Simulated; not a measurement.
# Ti2FeS4 (Heideite): parallel and opposed starts, part 2 of 3

Does Ti2FeS4 (Heideite) prefer parallel or opposed moments?

Plane-wave spin-polarised DFT; first run at PBE with U = 4.5 eV on Fe d and U = 3 eV on Ti d; each input names its own settings.

So far, largest site moment (μB): step 2 (run 1 (ferro +++)) 3.49.

The database entry behind the starting cell has ideal inner coordinates that were not refined, so it need not match the best structure at ambient conditions.

**3. Order 2, typed as antiferro q=(1/2,1/2,0) +−−++−**

Level of this step: PBE with U = 3 eV on Ti d and U = 4.5 eV on Fe d; plane-wave spin-polarised DFT, collinear, PAW, self-consistent single point; PAW set soft_1.

Wavevectors q are in fractions of the reciprocal vectors of the first cell as typed.

Opposed moments come next; the k mesh has the same density, so that energies compare.

The shells start from the occupation matrices of the lowest run so far, in the hope that the orders share one orbital state.

The cell is doubled to 14 atoms to hold this order.

input.yaml

```yaml
crystal:
  lattice:
    - [13.3395890116, -3.437, 0.0]
    - [13.3395890116, 0.0, 0.0]
    - [-2.6473131945, 0.0, 5.3319735418]
  atoms:
    - { symbol: Ti, position: [0.0, 0.25, 0.25], spin: 1.0 }
    - { symbol: Ti, position: [0.5, 0.25, 0.25], spin: -1.0 }
    - { symbol: Ti, position: [0.0, 0.75, 0.75], spin: -1.0 }
    - { symbol: Ti, position: [0.5, 0.75, 0.75], spin: 1.0 }
    - { symbol: Fe, position: [0.0, 0.0, 0.0], spin: 4.0 }
    - { symbol: Fe, position: [0.5, 0.0, 0.0], spin: -4.0 }
    - { symbol: S, position: [0.0, 0.375, 0.04167] }
    - { symbol: S, position: [0.5, 0.375, 0.04167] }
    - { symbol: S, position: [0.0, 0.625, 0.95833] }
    - { symbol: S, position: [0.5, 0.625, 0.95833] }
    - { symbol: S, position: [0.0, 0.875, 0.54167] }
    - { symbol: S, position: [0.5, 0.875, 0.54167] }
    - { symbol: S, position: [0.0, 0.125, 0.45833] }
    - { symbol: S, position: [0.5, 0.125, 0.45833] }
magnetization:
  spin_polarized: true
kpoints:
  mp_grid: { grid: [4, 8, 4] }
hamiltonian:
  xc: pbe
  hubbard:
    occupation_matrices:
      a0_more:
        matrix:
          - [0.6633, 0.0122, 0.1898, 0.046, 0.3102]
          - [0.0122, 0.2396, 0.0389, 0.0946, 0.026]
          - [0.1898, 0.0389, 0.3213, 0.033, 0.0208]
          - [0.046, 0.0946, 0.033, 0.2332, 0.0665]
          - [0.3102, 0.026, 0.0208, 0.0665, 0.4052]
      a0_less:
        matrix:
          - [0.0816, -0.0232, -0.0026, -0.0262, -0.0092]
          - [-0.0232, 0.1825, 0.0064, 0.079, -0.0025]
          - [-0.0026, 0.0064, 0.2103, 0.0022, -0.0767]
          - [-0.0262, 0.079, 0.0022, 0.1725, -0.0009]
          - [-0.0092, -0.0025, -0.0767, -0.0009, 0.1282]
      a1_more:
        matrix:
          - [0.6633, 0.0122, -0.1898, 0.046, -0.3102]
          - [0.0122, 0.2396, -0.0389, 0.0946, -0.026]
          - [-0.1898, -0.0389, 0.3213, -0.033, 0.0208]
          - [0.046, 0.0946, -0.033, 0.2332, -0.0665]
          - [-0.3102, -0.026, 0.0208, -0.0665, 0.4052]
      a1_less:
        matrix:
          - [0.0816, -0.0232, 0.0026, -0.0262, 0.0092]
          - [-0.0232, 0.1825, -0.0064, 0.079, 0.0025]
          - [0.0026, -0.0064, 0.2103, -0.0022, -0.0767]
          - [-0.0262, 0.079, -0.0022, 0.1725, 0.0009]
          - [0.0092, 0.0025, -0.0767, 0.0009, 0.1282]
      a2_more:
        matrix:
          - [0.9899, 0.0017, 0.0, 0.0011, 0.0]
          - [0.0017, 0.9927, 0.0, 0.0048, 0.0]
          - [0.0, 0.0, 0.9966, 0.0, -0.0004]
          - [0.0011, 0.0048, 0.0, 0.989, 0.0]
          - [0.0, 0.0, -0.0004, 0.0, 0.9881]
      a2_less:
        matrix:
          - [0.1941, -0.0143, 0.0, -0.0491, 0.0]
          - [-0.0143, 0.1645, 0.0, -0.3017, 0.0]
          - [0.0, 0.0, 0.0437, 0.0, 0.0244]
          - [-0.0491, -0.3017, 0.0, 0.8423, 0.0]
          - [0.0, 0.0, 0.0244, 0.0, 0.1425]
    sites:
      - { site: 0, l: d, u_eff: 3.0, starting_ns: [{ spin: up, occupation_matrix: a0_more }, { spin: down, occupation_matrix: a0_less }] }
      - { site: 1, l: d, u_eff: 3.0, starting_ns: [{ spin: up, occupation_matrix: a0_less }, { spin: down, occupation_matrix: a0_more }] }
      - { site: 2, l: d, u_eff: 3.0, starting_ns: [{ spin: up, occupation_matrix: a1_less }, { spin: down, occupation_matrix: a1_more }] }
      - { site: 3, l: d, u_eff: 3.0, starting_ns: [{ spin: up, occupation_matrix: a1_more }, { spin: down, occupation_matrix: a1_less }] }
      - { site: 4, l: d, u_eff: 4.5, starting_ns: [{ spin: up, occupation_matrix: a2_more }, { spin: down, occupation_matrix: a2_less }] }
      - { site: 5, l: d, u_eff: 4.5, starting_ns: [{ spin: up, occupation_matrix: a2_less }, { spin: down, occupation_matrix: a2_more }] }
    projectors: ortho-atomic
  pseudopotentials: { kind: paw, paw: { folder: soft_1 } }
scf:
  occupations: { method: fermi_dirac, width: 0.05 }
  lower_state_search: "off"
checkpoint:
  write: ground.run
  compress: false
  write_wavefunctions: false
  write_every: 100000
```

Run with:

```console
> dft run input.yaml --threads 4 --pin off --max-ram 15360MiB --backend cpu --events-out ev --progress --plain --runs-dir out
```

Numbers of over 12 decimals in the logs are rounded to 6 here.

What it wrote:

```text
Warning: crystal.symmetry: narrowed to the stabiliser of the occupation matrices — unitary ops 2 → 1, anti-unitary 2 → 1; lowered by the specified shells (site 0, l: d), (site 1, l: d), (site 2, l: d), (site 3, l: d); largest admitted image defect 4.4e-16, smallest excluded 6.2e-1 — at a splitting's scale: the group the occupation matrices' own texture admits
[...]
Crystal: 14 atoms, lattice volume = 244.461 Å³
Basis set: ecut = 420 eV, 4739 PW (Γ), FFT grids on a1−a2, a2+a3, a3
Bands: 84, of which v1, the nominal top of the filled ones, is band 64 counted from 1 (63 counted from 0)
Symmetry: 1 space group operations
k-points: 68 of 128 (time reversal used)
[...]
Starting moments: Σ|m| = 12 μB on 6 of 14 sites
[...]
SCF iter   1: F=—  HF=-26182.415350 eV  |F-HF|=—  |Δ(HF+E_count)|=         —  Δρ=4.80e-2 (↑4.80e-2 ↓4.80e-2)  dr2=5.03e1  dr2_m=1.13e0  M=0.000 μB ∫|m|=12.534 μB  β_m=1.00  ethr=3.10e-3  ⟨swp⟩=7.1  Hψ=23878  notcnv=0  defer=1
[...]
SCF iter  37: F=-26177.415492 eV  HF=-26177.415492 eV  |F-HF|=7.65e-8  |Δ(HF+E_count)|=   6.26e-7  Δρ=3.80e-6 (↑3.80e-6 ↓3.80e-6)  dr2=2.12e-8  dr2_m=1.60e-8  M=0.000 μB ∫|m|=11.641 μB  ethr=1.76e-11  ⟨swp⟩=4.1  Hψ=16513  notcnv=0
SCF 1 converged in 37 iterations: F = -26177.415492 eV  dr2 = 2.12e-8
[...]
SCF converged after 37 iterations
Magnetization: 0.0000 μB (64.0000 up, 64.0000 down)
Absolute magnetization: 11.6397 μB (∫|ρ↑−ρ↓|, with the PAW one-centre terms)
[...]
Per-site moments (μB) at R_I (Å): [(0.772555, 1.023607), (-0.772555, 1.023607), (-0.793005, 1.023607), (0.793005, 1.023607), (3.446276, 1.024051), (-3.446276, 1.024051), (-0.039631, 1.023607), (0.039631, 1.023607), (-0.023436, 1.023607), (0.023436, 1.023607), (0.039485, 1.023607), (-0.039485, 1.023607), (0.00217232, 1.023607), (-0.00217232, 1.023607)]
Free energy (F): -26177.415492 eV
[...]
Internal energy: -26177.415463 eV  (E = F + TS)
E sigma→0 (E₀):  -26177.415477 eV
Entropy (-TS):   -0.000029 eV (-0.002 meV/atom)
Fermi energy:    10.112596 eV
[...]
--- Specified on-site occupations, and those of the state reported ---
  electrons in the specified blocks: 23.2376 specified, 23.3081 found
  site 5 (l=d) ↑: largest change of an orbital's occupation 0.0860; electrons 1.3871 specified, 1.4184 found; spectral distance 0.0234
  site 4 (l=d) ↓: largest change of an orbital's occupation 0.0860; electrons 1.3871 specified, 1.4184 found; spectral distance 0.0234
[...]
and 4 further, of a largest change up to 0.0166
Occupation matrices written to <dir>
```

It took 2.6 min on 4 threads of Arm Neoverse V1, shared host; peak memory 2.2 GiB.

Site moment by atom:

```csv
atom,site moment (μB)
Ti1,0.77
Ti2,-0.77
Ti3,-0.79
Ti4,0.79
Fe5,3.45
Fe6,-3.45
S7,-0.04
S8,0.04
S9,-0.02
S10,0.02
S11,0.04
S12,-0.04
S13,0.00
S14,0.00
```

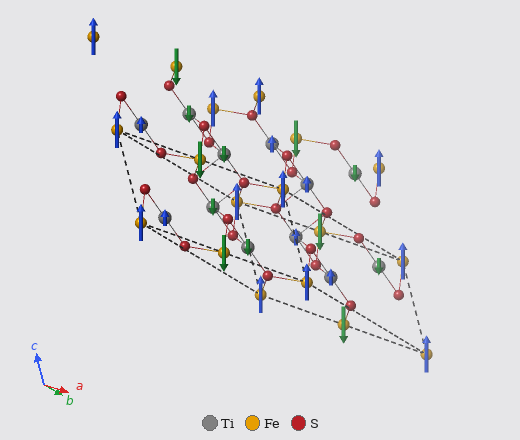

Site moment as arrows, the longest 3.45 μB. Up and down stand for the sign. Arrows give size and sign along the axis of quantisation, drawn up and down the page. Each arrow also spans its atom, so small moments look longer than they are. The two directions have two colours. Bonds to atoms that aren't drawn are left out. 1×1×2 cells are drawn. Some periodic images of atoms are drawn too.

The run ends antiferromagnetic, with moments up to 3.45 μB, 8.64 meV an atom below the first run in free energy.

**4. Start 3: antiferro q=(1/2,1/2,0) +−+−+−**

The density is converged from the given moments; the state reached depends on that start.

The shells start from the occupation matrices of the lowest run so far, in the hope that the orders share one orbital state.

This order needs a doubled cell of 14 atoms.

input.yaml

```yaml
crystal:
  lattice:
    - [13.3395890116, -3.437, 0.0]
    - [13.3395890116, 0.0, 0.0]
    - [-2.6473131945, 0.0, 5.3319735418]
  atoms:
    - { symbol: Ti, position: [0.0, 0.25, 0.25], spin: 1.0 }
    - { symbol: Ti, position: [0.5, 0.25, 0.25], spin: -1.0 }
    - { symbol: Ti, position: [0.0, 0.75, 0.75], spin: 1.0 }
    - { symbol: Ti, position: [0.5, 0.75, 0.75], spin: -1.0 }
    - { symbol: Fe, position: [0.0, 0.0, 0.0], spin: 4.0 }
    - { symbol: Fe, position: [0.5, 0.0, 0.0], spin: -4.0 }
    - { symbol: S, position: [0.0, 0.375, 0.04167] }
    - { symbol: S, position: [0.5, 0.375, 0.04167] }
    - { symbol: S, position: [0.0, 0.625, 0.95833] }
    - { symbol: S, position: [0.5, 0.625, 0.95833] }
    - { symbol: S, position: [0.0, 0.875, 0.54167] }
    - { symbol: S, position: [0.5, 0.875, 0.54167] }
    - { symbol: S, position: [0.0, 0.125, 0.45833] }
    - { symbol: S, position: [0.5, 0.125, 0.45833] }
magnetization:
  spin_polarized: true
kpoints:
  mp_grid: { grid: [4, 8, 4] }
hamiltonian:
  xc: pbe
  hubbard:
    occupation_matrices:
      a0_more:
        matrix:
          - [0.6554, 0.0164, 0.1856, 0.0476, 0.3094]
          - [0.0164, 0.233, 0.0379, 0.0906, 0.027]
          - [0.1856, 0.0379, 0.3102, 0.0353, 0.0214]
          - [0.0476, 0.0906, 0.0353, 0.2256, 0.0698]
          - [0.3094, 0.027, 0.0214, 0.0698, 0.3889]
      a0_less:
        matrix:
          - [0.0868, -0.0224, -0.0026, -0.0231, -0.0107]
          - [-0.0224, 0.1931, 0.0067, 0.0848, -0.0026]
          - [-0.0026, 0.0067, 0.2223, 0.0019, -0.0799]
          - [-0.0231, 0.0848, 0.0019, 0.1851, -0.0018]
          - [-0.0107, -0.0026, -0.0799, -0.0018, 0.1406]
      a1_more:
        matrix:
          - [0.6936, 0.0268, -0.183, 0.0375, -0.2987]
          - [0.0268, 0.2351, -0.037, 0.0872, -0.0239]
          - [-0.183, -0.037, 0.2981, -0.0246, 0.0063]
          - [0.0375, 0.0872, -0.0246, 0.2334, -0.0532]
          - [-0.2987, -0.0239, 0.0063, -0.0532, 0.3665]
      a1_less:
        matrix:
          - [0.0899, -0.0282, 0.004, -0.0293, 0.0108]
          - [-0.0282, 0.1864, -0.0069, 0.0851, 0.0017]
          - [0.004, -0.0069, 0.2253, -0.0032, -0.0787]
          - [-0.0293, 0.0851, -0.0032, 0.1754, 0.0004]
          - [0.0108, 0.0017, -0.0787, 0.0004, 0.138]
      a2_more:
        matrix:
          - [0.9891, 0.0017, 0.0, 0.0011, 0.0004]
          - [0.0017, 0.9925, 0.0001, 0.005, 0.0002]
          - [0.0, 0.0001, 0.9964, -0.0001, -0.0007]
          - [0.0011, 0.005, -0.0001, 0.9878, -0.0001]
          - [0.0004, 0.0002, -0.0007, -0.0001, 0.9871]
      a2_less:
        matrix:
          - [0.213, -0.0303, 0.0042, -0.0262, -0.0066]
          - [-0.0303, 0.1235, -0.0048, -0.2385, 0.0003]
          - [0.0042, -0.0048, 0.0439, 0.0102, 0.0233]
          - [-0.0262, -0.2385, 0.0102, 0.892, -0.0047]
          - [-0.0066, 0.0003, 0.0233, -0.0047, 0.1461]
    sites:
      - { site: 0, l: d, u_eff: 3.0, starting_ns: [{ spin: up, occupation_matrix: a0_more }, { spin: down, occupation_matrix: a0_less }] }
      - { site: 1, l: d, u_eff: 3.0, starting_ns: [{ spin: up, occupation_matrix: a0_less }, { spin: down, occupation_matrix: a0_more }] }
      - { site: 2, l: d, u_eff: 3.0, starting_ns: [{ spin: up, occupation_matrix: a1_more }, { spin: down, occupation_matrix: a1_less }] }
      - { site: 3, l: d, u_eff: 3.0, starting_ns: [{ spin: up, occupation_matrix: a1_less }, { spin: down, occupation_matrix: a1_more }] }
      - { site: 4, l: d, u_eff: 4.5, starting_ns: [{ spin: up, occupation_matrix: a2_more }, { spin: down, occupation_matrix: a2_less }] }
      - { site: 5, l: d, u_eff: 4.5, starting_ns: [{ spin: up, occupation_matrix: a2_less }, { spin: down, occupation_matrix: a2_more }] }
    projectors: ortho-atomic
  pseudopotentials: { kind: paw, paw: { folder: soft_1 } }
scf:
  occupations: { method: fermi_dirac, width: 0.05 }
  lower_state_search: "off"
checkpoint:
  write: ground.run
  compress: false
  write_wavefunctions: false
  write_every: 100000
```

What it wrote:

```text
[...]
Crystal: 14 atoms, lattice volume = 244.461 Å³
Basis set: ecut = 420 eV, 4739 PW (Γ), FFT grids on a1−a2, a2+a3, a3
Bands: 84, of which v1, the nominal top of the filled ones, is band 64 counted from 1 (63 counted from 0)
Symmetry: 1 space group operations
k-points: 68 of 128 (time reversal used)
[...]
Free energy (F): -26177.414843 eV
[...]
Internal energy: -26177.414769 eV  (E = F + TS)
E sigma→0 (E₀):  -26177.414806 eV
Entropy (-TS):   -0.000075 eV (-0.005 meV/atom)
Fermi energy:    10.012492 eV
[...]
--- Specified on-site occupations, and those of the state reported ---
  electrons in the specified blocks: 23.3082 specified, 23.3157 found
[...]
and 4 further, of a largest change up to 0.0295
Occupation matrices written to <dir>
[key lines of the parts left out:]
SCF converged after 36 iterations
Magnetization: 0.0000 μB (64.0000 up, 64.0000 down)
```

It took 2.4 min on 4 threads; peak memory 2.2 GiB; 9.6 min of CPU time.

Site moment by atom:

```csv
atom,site moment (μB)
Ti1,0.74
Ti2,-0.74
Ti3,0.74
Ti4,-0.74
Fe5,3.44
Fe6,-3.44
S7,-0.03
S8,0.03
S9,-0.03
S10,0.03
S11,0.02
S12,-0.02
S13,0.02
S14,-0.02
```

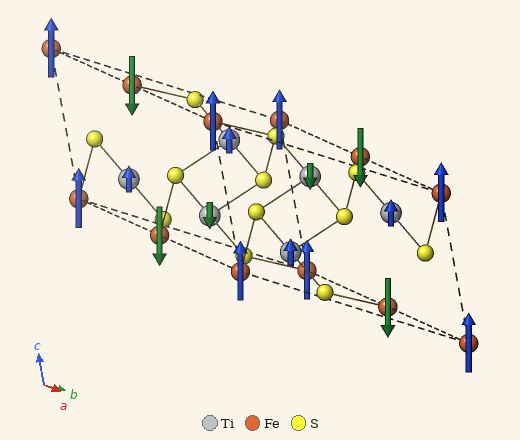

Site moment as arrows, the longest 3.44 μB. Up and down stand for the sign. Arrows give size and sign along the axis of quantisation, drawn up and down the page. Each arrow also spans its atom, so small moments look longer than they are. The two directions have two colours. Bonds to atoms that aren't drawn are left out. Some periodic images of atoms are drawn too.

The run ends antiferromagnetic, with moments up to 3.44 μB, 8.60 meV an atom below the first run in free energy.

**5. Order 4, typed as antiferro q=(0,1/2,0) +−+−+−**

To compare like with like, the orbital state of the lowest run so far is carried over.

The cell is doubled to 14 atoms to hold this order.

This run holds the same structure in another cell (a 13.775 → 6.888 Å, b 13.340 → 13.775 Å, α 116.4 → 115.5°, γ 14.4 → 28.9°).

Changes to input.yaml since step 4:

```diff
@@ -2,20 +2,20 @@
   lattice:
-    - [13.3395890116, -3.437, 0.0]
-    - [13.3395890116, 0.0, 0.0]
+    - [6.6697945058, -1.7185, 0.0]
+    - [13.3395890116, 3.437, 0.0]
     - [-2.6473131945, 0.0, 5.3319735418]
   atoms:
-    - { symbol: Ti, position: [0.0, 0.25, 0.25], spin: 1.0 }
-    - { symbol: Ti, position: [0.5, 0.25, 0.25], spin: -1.0 }
-    - { symbol: Ti, position: [0.0, 0.75, 0.75], spin: 1.0 }
-    - { symbol: Ti, position: [0.5, 0.75, 0.75], spin: -1.0 }
+    - { symbol: Ti, position: [0.25, 0.125, 0.25], spin: 1.0 }
+    - { symbol: Ti, position: [0.25, 0.625, 0.25], spin: -1.0 }
+    - { symbol: Ti, position: [0.75, 0.375, 0.75], spin: 1.0 }
+    - { symbol: Ti, position: [0.75, 0.875, 0.75], spin: -1.0 }
     - { symbol: Fe, position: [0.0, 0.0, 0.0], spin: 4.0 }
-    - { symbol: Fe, position: [0.5, 0.0, 0.0], spin: -4.0 }
-    - { symbol: S, position: [0.0, 0.375, 0.04167] }
-    - { symbol: S, position: [0.5, 0.375, 0.04167] }
-    - { symbol: S, position: [0.0, 0.625, 0.95833] }
-    - { symbol: S, position: [0.5, 0.625, 0.95833] }
-    - { symbol: S, position: [0.0, 0.875, 0.54167] }
-    - { symbol: S, position: [0.5, 0.875, 0.54167] }
-    - { symbol: S, position: [0.0, 0.125, 0.45833] }
-    - { symbol: S, position: [0.5, 0.125, 0.45833] }
+    - { symbol: Fe, position: [0.0, 0.5, 0.0], spin: -4.0 }
+    - { symbol: S, position: [0.375, 0.1875, 0.04167] }
+    - { symbol: S, position: [0.375, 0.6875, 0.04167] }
+    - { symbol: S, position: [0.625, 0.3125, 0.95833] }
+    - { symbol: S, position: [0.625, 0.8125, 0.95833] }
+    - { symbol: S, position: [0.875, 0.4375, 0.54167] }
+    - { symbol: S, position: [0.875, 0.9375, 0.54167] }
+    - { symbol: S, position: [0.125, 0.0625, 0.45833] }
+    - { symbol: S, position: [0.125, 0.5625, 0.45833] }
 magnetization:
@@ -23,3 +23,3 @@
 kpoints:
-  mp_grid: { grid: [4, 8, 4] }
+  mp_grid: { grid: [8, 4, 4] }
 hamiltonian:
```

What it wrote:

```text
[...]
Crystal: 14 atoms, lattice volume = 244.461 Å³
Basis set: ecut = 420 eV, 4729 PW (Γ), FFT grids on a1, −2a1+a2, a3
Bands: 84, of which v1, the nominal top of the filled ones, is band 64 counted from 1 (63 counted from 0)
Symmetry: 1 space group operations
[...]
k-points: 68 of 128 (time reversal used)
[...]
Free energy (F): -26177.374245 eV
[...]
Internal energy: -26177.374213 eV  (E = F + TS)
E sigma→0 (E₀):  -26177.374229 eV
Entropy (-TS):   -0.000032 eV (-0.002 meV/atom)
Fermi energy:    10.084297 eV
[...]
--- Specified on-site occupations, and those of the state reported ---
  electrons in the specified blocks: 23.3082 specified, 23.2993 found
[...]
and 4 further, of a largest change up to 0.0183
Occupation matrices written to <dir>
[key lines of the parts left out:]
SCF converged after 36 iterations
Magnetization: 0.0000 μB (64.0000 up, 64.0000 down)
```

Wall time 2.7 min (4 threads); peak memory 2.2 GiB; 11 min of CPU time.

The run ends antiferromagnetic, with moments up to 3.45 μB, 5.70 meV an atom below the first run in free energy.

(Continued in part 3 of 3.)

[Logs and program files are shortened in this print: banners, set-up blocks, solver, clock and traceback lines can be left out without a mark of their own.]

[Logs are printed without paths, hosts, clocks, repeated set-up lines and the standing remarks that a program may print on its own settings, such as how far it seeks lower states.]

[Hosts, paths, dates, database ids (printed as entryN), source tags and the programs' standing remarks are cut or masked in the printed files.]

[Where a cell is said to come from a database of computed structures, the database is the Materials Project.]
